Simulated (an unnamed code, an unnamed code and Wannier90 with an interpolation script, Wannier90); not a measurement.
# Sb (buckled honeycomb monolayer): quasiparticle bands by Wannier interpolation

G0W0 gives levels on a mesh alone; what do the bands of Sb (buckled honeycomb monolayer) look like between the points?

Main program and level: unnamed code; LDA, Wannier functions and G0W0, plane waves, PAW.

**Experimental background.**

- Gap 2.21 eV: optical gap from PL emission peak; photoluminescence, 355 nm excitation; monolayer (antimonene on antimony oxide after hydrogen reduction) (“Ultrathin high-κ antimony oxide single crystals”, 2020, pmc:7237679).

## Step 1: The starting structure

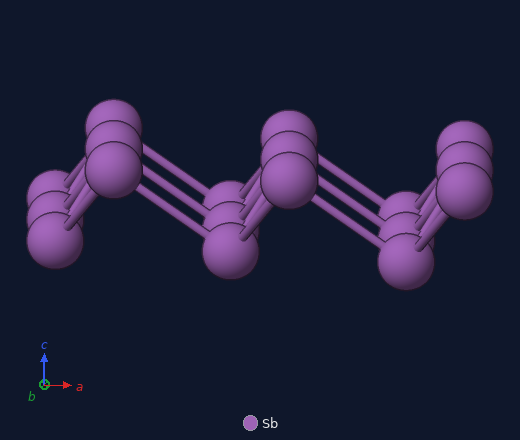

The cell as given, nearly edge on (antimony purple). 3×3×1 cells are drawn.

The cell holds 2 atoms: 2 Sb. Its edges and angles: a = 4.019 Å, b = 4.019 Å, c = 26.400 Å, α = 90.0°, β = 90.0°, γ = 120.0°. Vacuum lies along c.

The structure was relaxed with LDA. The structure was generated from a model, not taken from a measurement. The runs that relaxed it are not among those shown. Spin-orbit coupling is left out unless a step names it. The default PAW set here is soft_2. Its files were made with PBE. The Coulomb interaction is cut off across the vacuum.

## Step 2: LDA bands

The cheap functional maps the bands first; the places of the edges decide which points the dearer methods must see.

This step: DFT, LDA, plane waves, PAW.

The input, input.yaml:

```yaml
crystal:
  lattice:
    - [4.0191575141, 0.0, 0.0]
    - [-2.0095787571, 3.480692509, 0.0]
    - [0.0, 0.0, 26.4]
  atoms:
    - { symbol: Sb, position: [0.3333333333, 0.6666666667, 0.4693529811] }
    - { symbol: Sb, position: [0.6666666667, 0.3333333333, 0.5306470189] }
  periodic: [true, true, false]
kpoints:
  mp_grid: { grid: [6, 6, 1] }
  band_path:
    path:
      - [0, 0, 0]
      - [0.5, 0, 0]
      - [0.3333333333333, 0.3333333333333, 0]
      - [0, 0, 0]
    npoints: 10
hamiltonian:
  xc: lda
scf:
  occupations: { method: fermi_dirac, width: 0.02 }
  n_extra_bands: 181
output:
  eigenvalues: true
  forces: true
  stress: true
  fatbands: true
  write_density: true
  write_potential: true
  elf: true
  volumetric_format: npy
```

Started as:

```bash
$ dft run input.yaml --threads 12 --pin off --max-ram 22118MiB --backend cpu --events-out ev --progress --plain --runs-dir out
```

Numbers of over 12 decimals in the logs are rounded to 6 here.

What it wrote:

```text
scf.n_extra_bands = 181 over 15 filled bands (N_el = 30.0): the run solves 196 bands
Engine: dft, aarch64-unknown-linux-gnu
Pseudopotentials: kind: paw
Pseudopotential: Sb, paw, valence charge 15, recommended cutoff 420 eV (normal), Sb.paw
Functional definition: SPW92
  exchange = slater_x
  correlation = pw_c
Crystal: 2 atoms, lattice volume = 369.322 Å³
Basis set: ecut = 420 eV, 7277 PW (Γ)
Bands: 196, of which v1, the nominal top of the filled ones, is band 15 counted from 1 (14 counted from 0)
Symmetry: 12 space group operations
Space group: P-3m1 (ITA 164), of the structure as read, at distance tolerance 7.2e-5 Å
k-points: 7 of 36
Non-local potential: Sb, projectors of the file, l = 0: 2, l = 1: 2, l = 2: 2, l = 3: 2
PAW form: soft (Blöchl's): semilocal exchange-correlation on the pseudo side does not see the compensation charge
PAW frozen core: Sb, regenerated for the run's functional, and the local potential with it (the file was generated under x = pbe(κ = 0.804, μ = 0.219515), c = pbe(β = 0.066725))
PAW one-centre angular grid: Sb, 590 points (default); XC on 64 Gauss nodes
Initial density: superposition of atomic densities (neutral atoms: chi_scale 0, normalization atom), corrected by the library's trained network
Initial wavefunctions: pseudopotential atomic-orbital guess
Functional: x = slater, c = lda
SCF iter   1: F=—  HF=-12671.146708 eV  |F-HF|=—  |Δ(HF+E_count)|=         —  Δρ=2.60e-3  dr2=1.63e-2  ethr=1.77e-3  ⟨swp⟩=5.9  Hψ=7353  notcnv=0  defer=803
preconditioner: auto → none  [insulator: Δε(μ)=1.178 eV  Ē_g=29.977 eV  σ=0.020 eV  W_gap=1.00  n_scr=14 (ndim 8)  ℏωp=6.1 eV  f_vac=0.773  D(μ)=0.00/eV (n_scr^D=0)  ε∞_Penn≈1.0]
SCF iter   2: F=—  HF=-12671.140497 eV  |F-HF|=—  |Δ(HF+E_count)|=   6.21e-3  Δρ=1.10e-3  dr2=1.83e-3  ethr=5.43e-5  ⟨swp⟩=2.6  Hψ=1645  notcnv=0  defer=1230
SCF iter   3: F=—  HF=-12671.140853 eV  |F-HF|=—  |Δ(HF+E_count)|=   3.56e-4  Δρ=2.40e-4  dr2=2.12e-4  ethr=6.08e-6  ⟨swp⟩=2.0  Hψ=278  notcnv=0  defer=1232
SCF iter   4: F=—  HF=-12671.140892 eV  |F-HF|=—  |Δ(HF+E_count)|=   3.98e-5  Δρ=6.20e-5  dr2=1.81e-5  ethr=7.07e-7  ⟨swp⟩=3.6  Hψ=302  notcnv=0  defer=1232
SCF iter   5: F=—  HF=-12671.140910 eV  |F-HF|=—  |Δ(HF+E_count)|=   1.80e-5  Δρ=1.26e-5  dr2=5.74e-7  ethr=6.04e-8  ⟨swp⟩=2.4  Hψ=915  notcnv=0  defer=1233
SCF iter   6: F=-12671.140911 eV  HF=-12671.140911 eV  |F-HF|=2.35e-9  |Δ(HF+E_count)|=   3.61e-7  Δρ=2.17e-6  dr2=1.51e-8  ethr=3.33e-10  ⟨swp⟩=34.0  Hψ=18293  notcnv=0
SCF 1 converged in 6 iterations: F = -12671.140911 eV  dr2 = 1.51e-8
[...]
NSCF: frozen V_eff on 31 k-points
WARN: The output density's exchange-correlation potential varies sharply where the density is thin. Do not read a vacuum level from v_tot or v_xc, or from such a field of the output density. On a cell that repeats whose density bears no net charge and no dipole along the vacuum's axis use v_es (v_loc + v_h of the components); under efield.dipole_correction with no amplitude use v_es + v_field, which holds any externa [...]
SCF converged after 6 iterations
Free energy (F): -12671.140911 eV
Harris-Foulkes:  -12671.140911 eV  (|F-HF|=2.35e-9)
Internal energy: -12671.140911 eV  (E = F + TS)
E sigma→0 (E₀):  -12671.140911 eV
Fermi energy:    -4.395298 eV
--- Per-component energies (eV) ---
  E_band       = -764.322031
  E_kinetic    = 416.723886
  E_local      = -35338.415452  (includes V_loc(G=0)·N_el)
  E_nonlocal   = 732.888309
  E_hartree    = 17304.430838
  E_xc         = -275.031024
  E_vxc        = -193.717050  (∫ρ·V_xc dr)
  E_paw        = -8853.254456  (= ΣΔE_a)
  E_vpaw       = -990.663210  (= ΣTr[D̂ρ^β])
  E_aug_tail   = -0.000004  (compensation charges beyond the density's cutoff)
  E_ewald      = 13340.399345
  E_core_change = 1.117647  (= ΣΔE_core)
  E_smearing   = -0.000000  (= −TS)
  E_closure    = -0.000000  (closes the sum)
  Σ components = -12671.140911   (vs F -12671.140911, Δ=0.00e0)
--- Forces (eV/Å), atoms counted from 1 ---
  atom   1  Sb     0.00000000     0.00000000     0.00550515
  atom   2  Sb    -0.00000000    -0.00000000    -0.00550515
  max |Σ_I F_I| component: 9.25e-18 eV/Å
--- 2D stress c σ (N/m, compression-positive) ---
       -0.037936      -0.000000      -0.000000
       -0.000000      -0.037936       0.000000
        0.000000       0.000000       0.000000
  P = ½ c Tr σ = -0.0379 N/m
--- Band table (eV; the first three rows and the last of 7) ---
  k-point 0: bands = [... 11 lower, -11.4940, -5.7760, -4.9531, -4.9531, -3.2903, -2.0951, -2.0951, -0.6197, ... 177 higher]
  k-point 1: bands = [... 11 lower, -11.4771, -6.9191, -5.6414, -5.5548, -3.2069, -1.5751, -1.5442, -0.2587, ... 177 higher]
  k-point 2: bands = [... 11 lower, -12.0179, -8.2707, -6.3425, -5.9122, -3.8155, -1.9393, -1.2950, 0.4713, ... 177 higher]
  k-point 6: bands = [... 11 lower, -13.7069, -8.8132, -6.9317, -6.9317, -3.6632, -1.3688, -1.3688, 1.6007, ... 177 higher]
  ° read free of the cell's end (the report's vacuum.weakly_bound_levels)
```

Elapsed: 20 s, on 12 threads of Arm Neoverse V2, shared host; peak memory 3.3 GiB; 3.7 min of CPU time.

Numbers from this step:

```yaml
filled_bands: 15
gap: 1.125 eV
valence_top_at: Γ
conduction_bottom_at: k = (0.300, 0.000, 0.000)
least_direct_gap: 1.663 eV
```

The gap is indirect, with the least direct gap 0.54 eV higher.

Electronic bands along the path, in eV, zero at the top of the highest nominally filled band:

```tsv
point	band 12	band 13	band 14	band 15	band 16	band 17	band 18	band 19
Γ	-6.54	-0.82	0.00	0.00	1.66	2.86	2.86	4.33
M	-8.04	-3.21	-1.69	-1.67	1.55	2.32	3.62	4.96
K	-8.75	-3.86	-1.98	-1.98	1.29	3.58	3.58	6.55
Γ	-6.54	-0.82	0.00	0.00	1.66	2.86	2.86	4.33
```

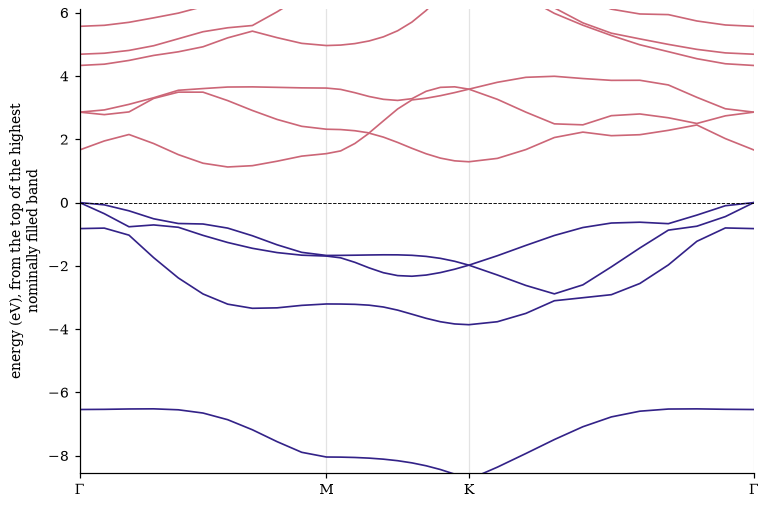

Electronic bands along the path; lines of filled and empty bands in two colours.

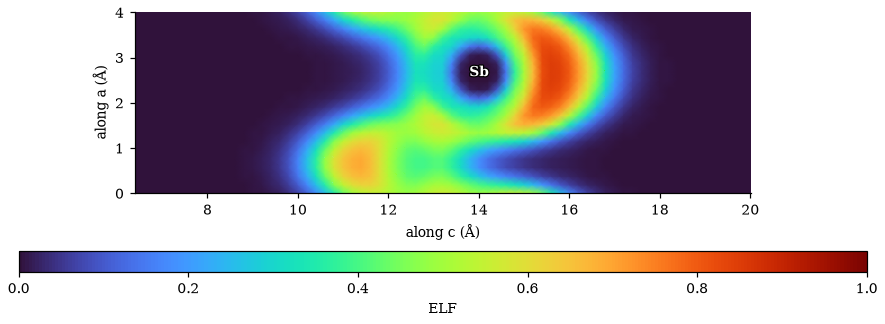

ELF in the ca plane at fractional y = 0.333, with atoms of Sb within 0.2 Å of it. It is the smooth field of the valence electrons, not physical close to the nuclei. The far vacuum is left out of the map.

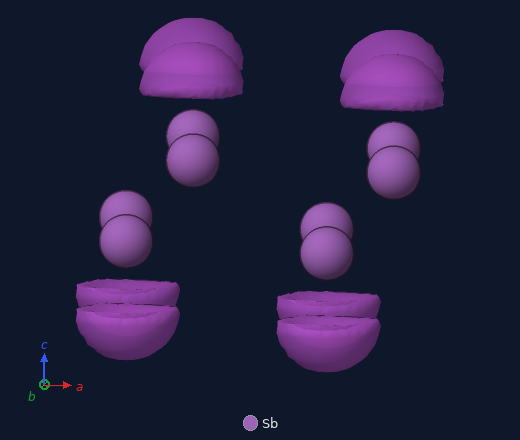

Surface of ELF = 0.77. 2×2×1 cells are drawn.

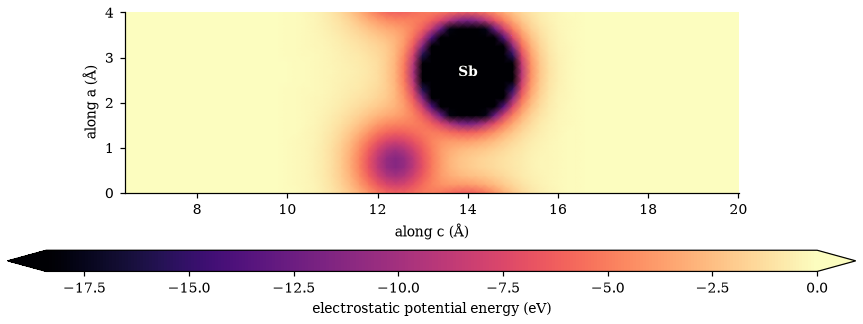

Electrostatic potential energy in the ca plane at fractional y = 0.333, with atoms of Sb within 0.2 Å of it. With pseudopotentials it is smooth inside the atoms' cores, unlike the true potential. The far vacuum is left out of the map.

## Step 3: Overlaps and projections on 12×12×1

This step: overlaps and projections of LDA states for Wannier90, plane waves, PAW.

input.yaml, the sections that differ from step 2:

```yaml
kpoints:
  mp_grid: { grid: [6, 6, 1] }
scf:
  occupations: { method: fixed }
  n_extra_bands: 181
output:
  wannier:
    kmesh: [12, 12, 1]
    projections: [{ species: Sb, l: p, shell: 5 }]
    minimise: false
    seedname: w
    disentanglement: { window: [-8.96, 0.87], frozen_window: [-8.96, -2.13] }
# crystal, hamiltonian: as in step 2
```

What it wrote:

```text
[...]
Crystal: 2 atoms, lattice volume = 369.322 Å³
Basis set: ecut = 420 eV, 7277 PW (Γ)
Bands: 196, of which v1, the nominal top of the filled ones, is band 15 counted from 1 (14 counted from 0)
Symmetry: 12 space group operations
[...]
k-points: 7 of 36
[...]
k-point 1: bands = [... 11 lower, -11.4771, -6.9191, -5.6414, -5.5549, -3.2069, -1.5751, -1.5442, -0.2586, ... 177 higher]
  k-point 2: bands = [... 11 lower, -12.0179, -8.2707, -6.3425, -5.9122, -3.8155, -1.9393, -1.2950, 0.4713, ... 177 higher]
  k-point 6: bands = [... 11 lower, -13.7069, -8.8132, -6.9317, -6.9317, -3.6632, -1.3688, -1.3688, 1.6007, ... 177 higher]
  ° read free of the cell's end (the report's vacuum.weakly_bound_levels)
[key lines of the parts left out:]
SCF converged after 6 iterations
Free energy (F): -12671.140911 eV
Fermi energy:    -4.953094 eV
```

Elapsed: 39 s, on 12 threads; peak memory 4.1 GiB.

(Part 1 of 3 ends here.)

[Paths, hosts, dates, memory and timing lines, banners, echoed tables and standing remarks are left out of the program output.]

[Logs are printed without paths, hosts, clocks, repeated set-up lines and the standing remarks that a program may print on its own settings, such as how far it seeks lower states.]

[Runs of the session that timed out or met a known fault of the program may be left out.]

[Hosts, paths, dates, database ids (printed as entryN), source tags and the programs' standing remarks are cut or masked in the printed files.]
